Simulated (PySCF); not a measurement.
**Amminetrifluoroboron (BF₃H₃N): electronic excitations at several levels of theory**

Aim: compute the electronic excitations of Amminetrifluoroboron (BF₃H₃N) (`[NH3+][B-](F)(F)F`) at several levels, and see how far they spread and what each costs.

Computed with PySCF 2.14.0, with density-fitted response routines of our own, on a single molecule in the gas phase. Atoms count from 0, in the outputs and in this text.

**What was measured.**

From NIST CCCBDB Release 22 (SRD 101), experimental dipoles, for the gas: dipole moment 5.903 D.

How close the calculation comes is told below.

## 1. The starting structure

8 atoms, charge 0, multiplicity 1; geometry from: GFN2-xTB.

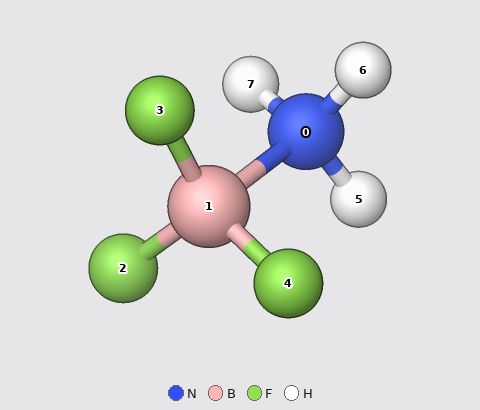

The starting geometry (nitrogen blue, boron pink, fluorine green, hydrogen white), atoms numbered; sticks join atoms by distance.

## 2. Relaxing the molecule at PBE0-D3(BJ)/def2-SVP

Job settings and geometry (Å):

```
{"job": {"xc": "PBE0", "basis": "def2-SVP", "d3": "d3bj", "grid": 1, "kind": "geom"}, "charge": 0, "multiplicity": 1}
N      0.851910    -0.146620     0.017960
B     -0.841540     0.151740    -0.031370
F     -1.284760    -0.642300    -1.029000
F     -0.934050     1.473550    -0.288490
F     -1.271060    -0.207160     1.197450
H      0.993930    -1.086190     0.377850
H      1.281520     0.540390     0.631310
H      1.222180    -0.064600    -0.924840
```

The program printed:

```text
step   0  E = -380.48241093  max force = 0.016167
step   1  E = -380.48327742  max force = 0.008771
step   2  E = -380.48347993  max force = 0.002936
step   3  E = -380.48352813  max force = 0.000690
step   4  E = -380.48353882  max force = 0.000523
step   5  E = -380.48354618  max force = 0.000453
step   6  E = -380.48355974  max force = 0.001086
step   7  E = -380.48357640  max force = 0.001465
step   8  E = -380.48359382  max force = 0.001186
step   9  E = -380.48360663  max force = 0.000407
optimisation converged
```

It took 19 s on 1 thread, shared host.

Step by step:

```tsv
step	energy from step 0 (eV)	largest force component (eV/Å)
0	0.0000	0.8313
1	-0.0236	0.4510
2	-0.0291	0.1510
3	-0.0304	0.0355
4	-0.0307	0.0269
5	-0.0309	0.0233
6	-0.0313	0.0558
7	-0.0317	0.0753
8	-0.0322	0.0610
9	-0.0325	0.0209
```

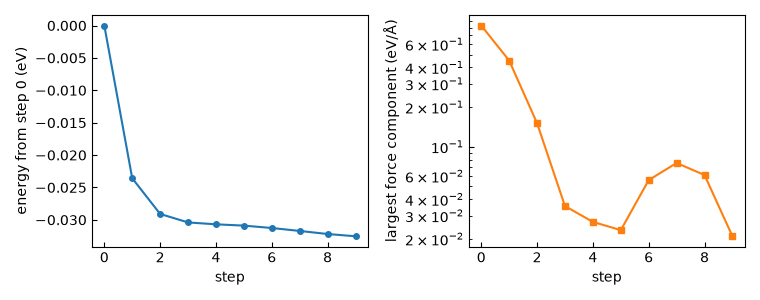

Energy and largest force along the relaxation.

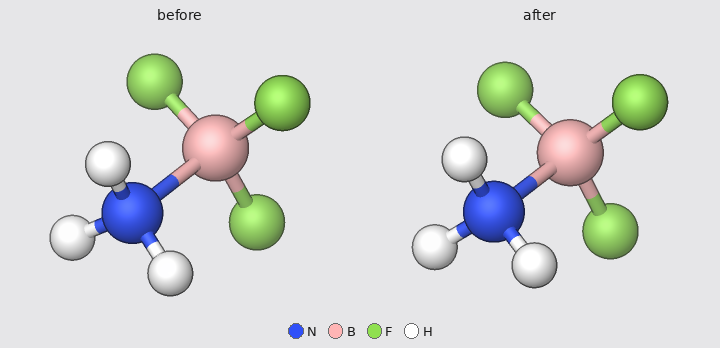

The geometry before (left) and after (right).

Distances of close pairs at the start and the end, largest changes first:

```tsv
bond	before (Å)	after (Å)	change (Å)
N0–B1	1.720	1.675	-0.045
B1–F2	1.350	1.367	+0.017
B1–F3	1.350	1.366	+0.016
B1–F4	1.350	1.366	+0.016
N0–H5	1.016	1.020	+0.004
N0–H6	1.016	1.021	+0.004
N0–H7	1.016	1.020	+0.004
```

The next job starts from the end point, and lists it.

```tsv
at the end point	value
point group (found at 0.08 Å tolerance)	C3
rotational constants (GHz, main isotopes)	4.905, 4.684, 4.678
dipole moment (D)	6.29
```

## 3. Excited states and response: HF/def2-SVPD

Job settings and geometry (Å):

```
{"job": {"kind": "uv", "xc": "HF", "basis": "def2-SVPD", "ip": true}, "charge": 0, "multiplicity": 1}
N      0.827152    -0.078472     0.011521
B     -0.839979     0.084077    -0.026132
F     -1.228579    -0.727527    -1.054612
F     -1.033063     1.417581    -0.251644
F     -1.236313    -0.340907     1.210090
H      1.081323    -1.036117     0.255737
H      1.223096     0.554568     0.707188
H      1.224494     0.145607    -0.901278
```

Level: TDDFT HF/def2-SVPD, vertical, gas phase, core orbitals frozen in the response.

The program printed:

```text
final grid: 73128 points
cycle   1  E = -379.0252860877  dE =  4.455e-01  |g| = 7.489e-01  |ddm| = 3.793e+00
cycle   2  E = -379.1132871012  dE = -8.800e-02  |g| = 4.082e-01  |ddm| = 1.737e+00
cycle   3  E = -379.1393969207  dE = -2.611e-02  |g| = 5.001e-02  |ddm| = 3.244e-01
cycle   4  E = -379.1401202423  dE = -7.233e-04  |g| = 8.098e-03  |ddm| = 1.712e-01
cycle   5  E = -379.1401478060  dE = -2.756e-05  |g| = 2.158e-03  |ddm| = 3.477e-02
cycle   6  E = -379.1401501295  dE = -2.324e-06  |g| = 4.888e-04  |ddm| = 8.156e-03
cycle   7  E = -379.1401502423  dE = -1.127e-07  |g| = 1.076e-04  |ddm| = 1.380e-03
cycle   8  E = -379.1401502486  dE = -6.340e-09  |g| = 2.139e-05  |ddm| = 4.137e-04
cycle   9  E = -379.1401502488  dE = -1.792e-10  |g| = 8.150e-06  |ddm| = 4.846e-05
converged SCF energy = -379.1401502488

Static polarisability (au): isotropic 23.959, principal 23.492 23.502 24.882

Singlet excitations
state   eV       nm        f      main configurations
  1  11.2380    110.3   0.11178   H->L 0.88
  2  12.9174     96.0   0.00005   H-1->L 0.76, H-1->L+1 0.10
  3  12.9216     96.0   0.03520   H->L+2 0.76
  4  12.9230     95.9   0.03519   H->L+3 0.76
  5  13.3063     93.2   0.00089   H-2->L 0.68
  6  13.3082     93.2   0.00089   H-3->L 0.68
  7  13.7658     90.1   0.00264   H->L+1 0.74
  8  13.9128     89.1   0.07851   H-4->L 0.52, H-4->L+1 0.09, H-1->L+3 0.09
  9  13.9149     89.1   0.07733   H-5->L 0.51, H-5->L+1 0.09, H-1->L+2 0.09
 10  14.5134     85.4   0.00001   H-1->L+1 0.67, H-1->L 0.12, H-1->L+6 0.08

Triplet excitations (Tamm-Dancoff, eV): 10.6417 12.3022 12.3028 12.7299
Vertical ionisation energy (delta-SCF) = 13.5777 eV
```

It took 6 s on 1 thread, shared host.

Frontier orbitals and where they lie:

```tsv
orbital	eV	atoms
HOMO−3	-16.59	F2 45 %, F3 31 %, F4 16 %
HOMO−2	-16.59	F4 46 %, F3 30 %, F2 17 %
HOMO−1	-16.06	F4 34 %, F3 33 %, F2 33 %
HOMO	-15.27	N0 38 %, F4 15 %, F3 15 %
LUMO	1.68	B1 35 %, H7 15 %, H5 15 %
LUMO+1	3.50	B1 35 %, F2 11 %, F3 11 %
LUMO+2	3.80	H7 32 %, H5 22 %, F4 9 %
```

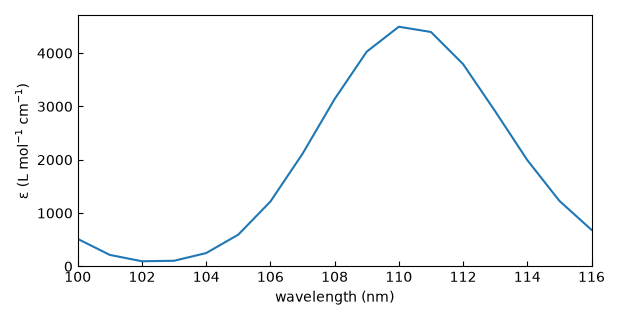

Absorption spectrum: each of the 10 states is a Gaussian band of 0.4 eV half-width at 1/e. Beyond the last state computed it falls off for lack of states.

Further results of this job:

```tsv
property	computed	measured
dipole moment (D)	6.31	5.90
polarisability (Å³)	3.55	–
HOMO–LUMO gap (eV)	16.95	–
−ε(HOMO) (eV)	15.27	–
```

Measured: gas; NIST CCCBDB Release 22 (SRD 101), experimental dipoles.

## 4. TDDFT and polarisability: LDA/def2-SVPD

Same as in step 3 but for these lines:

```diff
@@ -1,2 +1,2 @@
-{"job": {"kind": "uv", "xc": "HF", "basis": "def2-SVPD", "ip": true}, "charge": 0, "multiplicity": 1}
+{"job": {"kind": "uv", "xc": "LDA", "basis": "def2-SVPD", "ip": true}, "charge": 0, "multiplicity": 1}
 N      0.827152    -0.078472     0.011521
```

Level: TDDFT LDA/def2-SVPD, vertical, gas phase, core orbitals frozen in the response.

The program printed:

```text
coarse grid: 7272 points
cycle   1  E = -378.1668440360  dE =  3.912e-01  |g| = 7.429e-01  |ddm| = 4.124e+00
cycle   2  E = -377.9443036008  dE =  2.225e-01  |g| = 1.423e+00  |ddm| = 1.817e+00
cycle   3  E = -378.2654850722  dE = -3.212e-01  |g| = 7.301e-02  |ddm| = 1.100e+00
cycle   4  E = -378.2662548699  dE = -7.698e-04  |g| = 4.201e-02  |ddm| = 9.657e-02
cycle   5  E = -378.2665991220  dE = -3.443e-04  |g| = 6.452e-03  |ddm| = 3.688e-02
cycle   6  E = -378.2666084931  dE = -9.371e-06  |g| = 1.503e-03  |ddm| = 1.207e-02
final grid: 73128 points
cycle   7  E = -378.2729138823  dE = -7.736e-05  |g| = 7.938e-03  |ddm| = 9.771e-02
cycle   8  E = -378.2728970859  dE =  1.680e-05  |g| = 1.317e-02  |ddm| = 1.857e-02
cycle   9  E = -378.2729245095  dE = -2.742e-05  |g| = 9.311e-04  |ddm| = 9.948e-03
cycle  10  E = -378.2729246174  dE = -1.079e-07  |g| = 5.232e-04  |ddm| = 1.905e-03
cycle  11  E = -378.2729246679  dE = -5.049e-08  |g| = 9.174e-05  |ddm| = 4.541e-04
cycle  12  E = -378.2729246695  dE = -1.641e-09  |g| = 1.710e-05  |ddm| = 1.417e-04
cycle  13  E = -378.2729246695  dE = -2.547e-11  |g| = 1.099e-05  |ddm| = 2.015e-05
converged SCF energy = -378.2729246695

Static polarisability (au): isotropic 29.377, principal 28.390 28.402 31.339

Singlet excitations
state   eV       nm        f      main configurations
  1   7.2657    170.6   0.00000   H->L 1.00
  2   7.7394    160.2   0.07938   H-1->L 1.00
  3   7.9183    156.6   0.00127   H-2->L 1.00
  4   7.9207    156.5   0.00126   H-3->L 1.00
  5   8.5242    145.4   0.01003   H-4->L 1.00
  6   8.5283    145.4   0.01001   H-5->L 1.00
  7   9.1963    134.8   0.00001   H->L+1 1.00
  8   9.1973    134.8   0.00001   H->L+2 1.00
  9   9.6522    128.5   0.02309   H-1->L+1 0.99
 10   9.6530    128.4   0.02299   H-1->L+2 0.99

Triplet excitations (Tamm-Dancoff, eV): 7.2478 7.5498 7.8780 7.8804
Vertical ionisation energy (delta-SCF) = 12.5638 eV
Vertical electron affinity (delta-SCF) = -0.6354 eV
```

It took 45 s on 1 thread, shared host.

In short: HOMO -8.49 eV, LUMO -1.23 eV; lowest singlet 7.27 eV.

## 5. Excited states and response: PBE/def2-SVPD

Same as in step 4 but for these lines:

```diff
@@ -1,2 +1,2 @@
-{"job": {"kind": "uv", "xc": "LDA", "basis": "def2-SVPD", "ip": true}, "charge": 0, "multiplicity": 1}
+{"job": {"kind": "uv", "xc": "PBE", "basis": "def2-SVPD", "ip": true}, "charge": 0, "multiplicity": 1}
 N      0.827152    -0.078472     0.011521
```

Method: TDDFT PBE/def2-SVPD, vertical, gas phase, core orbitals frozen in the response.

The program printed:

```text
coarse grid: 7272 points
cycle   1  E = -380.3386497694  dE =  4.155e-01  |g| = 7.970e-01  |ddm| = 4.263e+00
cycle   2  E = -380.0854844979  dE =  2.532e-01  |g| = 1.501e+00  |ddm| = 1.899e+00
cycle   3  E = -380.4501427411  dE = -3.647e-01  |g| = 7.277e-02  |ddm| = 1.238e+00
cycle   4  E = -380.4508280810  dE = -6.853e-04  |g| = 4.456e-02  |ddm| = 9.966e-02
cycle   5  E = -380.4512272206  dE = -3.991e-04  |g| = 5.629e-03  |ddm| = 3.750e-02
cycle   6  E = -380.4512344597  dE = -7.239e-06  |g| = 1.298e-03  |ddm| = 1.107e-02
final grid: 73128 points
cycle   7  E = -380.4997483962  dE = -6.779e-05  |g| = 8.126e-03  |ddm| = 9.056e-02
cycle   8  E = -380.4997264560  dE =  2.194e-05  |g| = 1.322e-02  |ddm| = 1.619e-02
cycle   9  E = -380.4997614490  dE = -3.499e-05  |g| = 6.715e-04  |ddm| = 1.020e-02
cycle  10  E = -380.4997614905  dE = -4.154e-08  |g| = 4.745e-04  |ddm| = 8.070e-04
cycle  11  E = -380.4997615255  dE = -3.495e-08  |g| = 3.227e-05  |ddm| = 3.458e-04
cycle  12  E = -380.4997615256  dE = -1.266e-10  |g| = 1.894e-05  |ddm| = 5.468e-05
converged SCF energy = -380.4997615256

Static polarisability (au): isotropic 29.408, principal 28.427 28.439 31.356

Singlet excitations
state   eV       nm        f      main configurations
  1   7.0514    175.8   0.00000   H->L 1.00
  2   7.5737    163.7   0.07972   H-1->L 1.00
  3   7.6983    161.1   0.00120   H-2->L 1.00
  4   7.7007    161.0   0.00118   H-3->L 1.00
  5   8.2907    149.5   0.00978   H-4->L 1.00
  6   8.2947    149.5   0.00976   H-5->L 1.00
  7   8.9865    138.0   0.00002   H->L+1 1.00
  8   8.9878    137.9   0.00002   H->L+2 1.00
  9   9.4454    131.3   0.00000   H->L+3 1.00
 10   9.4755    130.8   0.02273   H-1->L+1 0.99

Triplet excitations (Tamm-Dancoff, eV): 7.0293 7.3455 7.6502 7.6527
Vertical ionisation energy (delta-SCF) = 12.3274 eV
Vertical electron affinity (delta-SCF) = -0.7637 eV
```

Run time: 69 s. Hardware: 1 thread, shared host.

Key values: HOMO -8.27 eV, LUMO -1.22 eV; lowest singlet 7.05 eV.

## 6. Excited states and response: B3LYP/def2-SVPD

Same as in step 5 but for these lines:

```diff
@@ -1,2 +1,2 @@
-{"job": {"kind": "uv", "xc": "PBE", "basis": "def2-SVPD", "ip": true}, "charge": 0, "multiplicity": 1}
+{"job": {"kind": "uv", "xc": "B3LYP", "basis": "def2-SVPD", "ip": true}, "charge": 0, "multiplicity": 1}
 N      0.827152    -0.078472     0.011521
```

Method: TDDFT B3LYP/def2-SVPD, vertical, gas phase, core orbitals frozen in the response.

The program printed:

```text
coarse grid: 7272 points
cycle   1  E = -380.7495114496  dE =  4.227e-01  |g| = 8.048e-01  |ddm| = 4.080e+00
cycle   2  E = -380.6363316114  dE =  1.132e-01  |g| = 1.207e+00  |ddm| = 1.621e+00
cycle   3  E = -380.8615337379  dE = -2.252e-01  |g| = 4.845e-02  |ddm| = 8.533e-01
cycle   4  E = -380.8618081377  dE = -2.744e-04  |g| = 3.030e-02  |ddm| = 7.251e-02
cycle   5  E = -380.8619945950  dE = -1.865e-04  |g| = 3.903e-03  |ddm| = 2.597e-02
cycle   6  E = -380.8619976832  dE = -3.088e-06  |g| = 4.026e-04  |ddm| = 4.310e-03
final grid: 73128 points
cycle   7  E = -380.8962947608  dE = -5.483e-05  |g| = 4.564e-03  |ddm| = 8.549e-02
cycle   8  E = -380.8962925878  dE =  2.173e-06  |g| = 5.894e-03  |ddm| = 8.798e-03
cycle   9  E = -380.8962986457  dE = -6.058e-06  |g| = 3.024e-04  |ddm| = 4.492e-03
cycle  10  E = -380.8962986526  dE = -6.883e-09  |g| = 2.439e-04  |ddm| = 7.215e-04
cycle  11  E = -380.8962986620  dE = -9.467e-09  |g| = 4.512e-05  |ddm| = 2.219e-04
cycle  12  E = -380.8962986624  dE = -3.498e-10  |g| = 1.076e-05  |ddm| = 7.980e-05
converged SCF energy = -380.8962986624

Static polarisability (au): isotropic 27.765, principal 26.965 26.977 29.354

Singlet excitations
state   eV       nm        f      main configurations
  1   8.3723    148.1   0.00002   H->L 0.99
  2   8.4804    146.2   0.08647   H-1->L 0.99
  3   8.9815    138.0   0.00217   H-2->L 0.99
  4   8.9844    138.0   0.00215   H-3->L 0.99
  5   9.6152    128.9   0.01250   H-4->L 0.99
  6   9.6190    128.9   0.01247   H-5->L 0.99
  7  10.3722    119.5   0.01845   H-1->L+1 0.67, H->L+2 0.22, H->L+1 0.09
  8  10.3729    119.5   0.01672   H-1->L+2 0.61, H->L+1 0.28, H->L+2 0.09
  9  10.3792    119.5   0.00964   H->L+1 0.56, H-1->L+1 0.18, H-1->L+2 0.17
 10  10.3796    119.4   0.00891   H->L+2 0.60, H-1->L+2 0.20, H-1->L+1 0.13

Triplet excitations (Tamm-Dancoff, eV): 8.2282 8.3440 8.9256 8.9285
Vertical ionisation energy (delta-SCF) = 13.0090 eV
```

Wall time 54 s (1 thread, shared host).

This run: HOMO -10.09 eV, LUMO -0.82 eV; lowest singlet 8.37 eV.

## 7. TDDFT and polarisability: PBE0/def2-SVPD

Same as in step 6 but for these lines:

```diff
@@ -1,2 +1,2 @@
-{"job": {"kind": "uv", "xc": "B3LYP", "basis": "def2-SVPD", "ip": true}, "charge": 0, "multiplicity": 1}
+{"job": {"kind": "uv", "xc": "PBE0", "basis": "def2-SVPD", "ip": true}, "charge": 0, "multiplicity": 1}
 N      0.827152    -0.078472     0.011521
```

Level: TDDFT PBE0/def2-SVPD, vertical, gas phase, core orbitals frozen in the response.

The program printed:

```text
coarse grid: 7272 points
cycle   1  E = -380.3737331443  dE =  4.149e-01  |g| = 7.493e-01  |ddm| = 4.034e+00
cycle   2  E = -380.3093991452  dE =  6.433e-02  |g| = 1.026e+00  |ddm| = 1.460e+00
cycle   3  E = -380.4727861829  dE = -1.634e-01  |g| = 4.185e-02  |ddm| = 7.163e-01
cycle   4  E = -380.4730057929  dE = -2.196e-04  |g| = 2.486e-02  |ddm| = 7.452e-02
cycle   5  E = -380.4731307033  dE = -1.249e-04  |g| = 4.147e-03  |ddm| = 2.139e-02
cycle   6  E = -380.4731341820  dE = -3.479e-06  |g| = 5.450e-04  |ddm| = 4.504e-03
final grid: 73128 points
cycle   7  E = -380.5091523217  dE = -4.224e-05  |g| = 5.050e-03  |ddm| = 6.240e-02
cycle   8  E = -380.5091505729  dE =  1.749e-06  |g| = 5.950e-03  |ddm| = 8.771e-03
cycle   9  E = -380.5091572373  dE = -6.664e-06  |g| = 2.271e-04  |ddm| = 4.385e-03
cycle  10  E = -380.5091572438  dE = -6.527e-09  |g| = 1.538e-04  |ddm| = 4.475e-04
cycle  11  E = -380.5091572475  dE = -3.618e-09  |g| = 4.591e-05  |ddm| = 1.702e-04
cycle  12  E = -380.5091572478  dE = -3.312e-10  |g| = 6.190e-06  |ddm| = 5.578e-05
converged SCF energy = -380.5091572478

Static polarisability (au): isotropic 27.342, principal 26.569 26.581 28.877

Singlet excitations
state   eV       nm        f      main configurations
  1   8.8259    140.5   0.06989   H-1->L 0.76, H->L 0.23
  2   8.8305    140.4   0.02038   H->L 0.77, H-1->L 0.23
  3   9.4318    131.5   0.00305   H-2->L 0.99
  4   9.4347    131.4   0.00303   H-3->L 0.99
  5  10.0753    123.1   0.01387   H-4->L 0.98
  6  10.0792    123.0   0.01382   H-5->L 0.98
  7  10.7281    115.6   0.02869   H-1->L+1 0.96
  8  10.7288    115.6   0.02858   H-1->L+2 0.96
  9  10.8534    114.2   0.00004   H->L+1 0.80, H->L+2 0.18
 10  10.8536    114.2   0.00004   H->L+2 0.80, H->L+1 0.18

Triplet excitations (Tamm-Dancoff, eV): 8.5335 8.7948 9.3642 9.3671
Vertical ionisation energy (delta-SCF) = 13.0354 eV
```

It took 57 s on 1 thread, shared host.

Key values: HOMO -10.40 eV, LUMO -0.45 eV; lowest singlet 8.83 eV.

## 8. Ultraviolet spectrum: BHandHLYP/def2-SVPD

Same as in step 7 but for these lines:

```diff
@@ -1,2 +1,2 @@
-{"job": {"kind": "uv", "xc": "PBE0", "basis": "def2-SVPD", "ip": true}, "charge": 0, "multiplicity": 1}
+{"job": {"kind": "uv", "xc": "BHandHLYP", "basis": "def2-SVPD", "ip": true}, "charge": 0, "multiplicity": 1}
 N      0.827152    -0.078472     0.011521
```

Level: TDDFT BHandHLYP/def2-SVPD, vertical, gas phase, core orbitals frozen in the response.

The program printed:

```text
coarse grid: 7272 points
cycle   1  E = -380.6099215018  dE =  4.273e-01  |g| = 7.597e-01  |ddm| = 3.899e+00
cycle   2  E = -380.6196104805  dE = -9.689e-03  |g| = 7.906e-01  |ddm| = 1.492e+00
cycle   3  E = -380.7140982296  dE = -9.449e-02  |g| = 3.389e-02  |ddm| = 5.570e-01
cycle   4  E = -380.7142967760  dE = -1.985e-04  |g| = 1.469e-02  |ddm| = 8.236e-02
cycle   5  E = -380.7143381152  dE = -4.134e-05  |g| = 4.941e-03  |ddm| = 1.771e-02
cycle   6  E = -380.7143430848  dE = -4.970e-06  |g| = 3.613e-04  |ddm| = 4.639e-03
final grid: 73128 points
cycle   7  E = -380.7370767827  dE = -2.454e-05  |g| = 2.524e-03  |ddm| = 5.781e-02
cycle   8  E = -380.7370774712  dE = -6.885e-07  |g| = 2.088e-03  |ddm| = 4.078e-03
cycle   9  E = -380.7370782046  dE = -7.334e-07  |g| = 2.468e-04  |ddm| = 1.713e-03
cycle  10  E = -380.7370782212  dE = -1.655e-08  |g| = 9.310e-05  |ddm| = 3.810e-04
cycle  11  E = -380.7370782227  dE = -1.515e-09  |g| = 2.420e-05  |ddm| = 1.162e-04
cycle  12  E = -380.7370782228  dE = -1.214e-10  |g| = 5.520e-06  |ddm| = 4.590e-05
converged SCF energy = -380.7370782228

Static polarisability (au): isotropic 25.926, principal 25.290 25.301 27.187

Singlet excitations
state   eV       nm        f      main configurations
  1   9.6810    128.1   0.09608   H->L 0.97
  2  10.2787    120.6   0.00001   H-1->L 0.96
  3  10.8229    114.6   0.00581   H-2->L 0.94
  4  10.8261    114.5   0.00580   H-3->L 0.94
  5  11.4415    108.4   0.00089   H-4->L 0.56, H->L+1 0.36
  6  11.4442    108.3   0.00077   H-5->L 0.55, H->L+2 0.37
  7  11.6003    106.9   0.05555   H->L+1 0.55, H-4->L 0.35
  8  11.6019    106.9   0.05542   H->L+2 0.55, H-5->L 0.35
  9  12.1048    102.4   0.00096   H->L+3 0.89
 10  12.1269    102.2   0.00000   H-1->L+3 0.91

Triplet excitations (Tamm-Dancoff, eV): 9.3375 10.2220 10.7243 10.7273
Vertical ionisation energy (delta-SCF) = 13.6336 eV
```

It took 54 s on 1 thread, shared host.

Key values: HOMO -12.40 eV, LUMO 0.02 eV; lowest singlet 9.68 eV.

## 9. TDDFT and polarisability: CAM-B3LYP/def2-SVPD

Same as in step 8 but for these lines:

```diff
@@ -1,2 +1,2 @@
-{"job": {"kind": "uv", "xc": "BHandHLYP", "basis": "def2-SVPD", "ip": true}, "charge": 0, "multiplicity": 1}
+{"job": {"kind": "uv", "xc": "CAM-B3LYP", "basis": "def2-SVPD", "ip": true}, "charge": 0, "multiplicity": 1}
 N      0.827152    -0.078472     0.011521
```

With the program's defaults for keys left out, this is: TDDFT CAM-B3LYP/def2-SVPD, vertical, gas phase, core orbitals frozen in the response.

The program printed:

```text
coarse grid: 7272 points
cycle   1  E = -380.6376987057  dE =  4.575e-01  |g| = 8.005e-01  |ddm| = 3.780e+00
cycle   2  E = -380.6170995636  dE =  2.060e-02  |g| = 9.613e-01  |ddm| = 1.581e+00
cycle   3  E = -380.7538872951  dE = -1.368e-01  |g| = 3.613e-02  |ddm| = 6.388e-01
cycle   4  E = -380.7540800328  dE = -1.927e-04  |g| = 1.955e-02  |ddm| = 8.860e-02
cycle   5  E = -380.7541531375  dE = -7.310e-05  |g| = 6.088e-03  |ddm| = 2.246e-02
cycle   6  E = -380.7541605072  dE = -7.370e-06  |g| = 4.113e-04  |ddm| = 5.642e-03
final grid: 73128 points
cycle   7  E = -380.7900039667  dE = -4.406e-05  |g| = 3.528e-03  |ddm| = 6.771e-02
cycle   8  E = -380.7900045439  dE = -5.772e-07  |g| = 3.463e-03  |ddm| = 5.622e-03
cycle   9  E = -380.7900064757  dE = -1.932e-06  |g| = 2.738e-04  |ddm| = 2.611e-03
cycle  10  E = -380.7900064915  dE = -1.577e-08  |g| = 1.681e-04  |ddm| = 4.897e-04
cycle  11  E = -380.7900064964  dE = -4.902e-09  |g| = 3.429e-05  |ddm| = 1.583e-04
cycle  12  E = -380.7900064966  dE = -2.547e-10  |g| = 7.801e-06  |ddm| = 6.659e-05
converged SCF energy = -380.7900064966

Static polarisability (au): isotropic 27.393, principal 26.675 26.687 28.817

Singlet excitations
state   eV       nm        f      main configurations
  1   9.0222    137.4   0.09141   H-1->L 0.97
  2   9.2769    133.6   0.00001   H->L 0.95
  3   9.8577    125.8   0.00671   H-2->L 0.94
  4   9.8611    125.7   0.00670   H-3->L 0.94
  5  10.4980    118.1   0.01524   H-4->L 0.86
  6  10.5015    118.1   0.01513   H-5->L 0.86
  7  10.9587    113.1   0.03292   H-1->L+1 0.56, H-1->L+2 0.33
  8  10.9591    113.1   0.03296   H-1->L+2 0.56, H-1->L+1 0.33
  9  11.1651    111.0   0.00000   H->L+3 0.91
 10  11.3621    109.1   0.00162   H-1->L+3 0.87

Triplet excitations (Tamm-Dancoff, eV): 8.7288 9.2275 9.7748 9.7780
Vertical ionisation energy (delta-SCF) = 13.3343 eV
```

Wall time 60 s (1 thread, shared host).

In short: HOMO -11.99 eV, LUMO 0.17 eV; lowest singlet 9.02 eV.

(Part 1 of 2 ends here.)
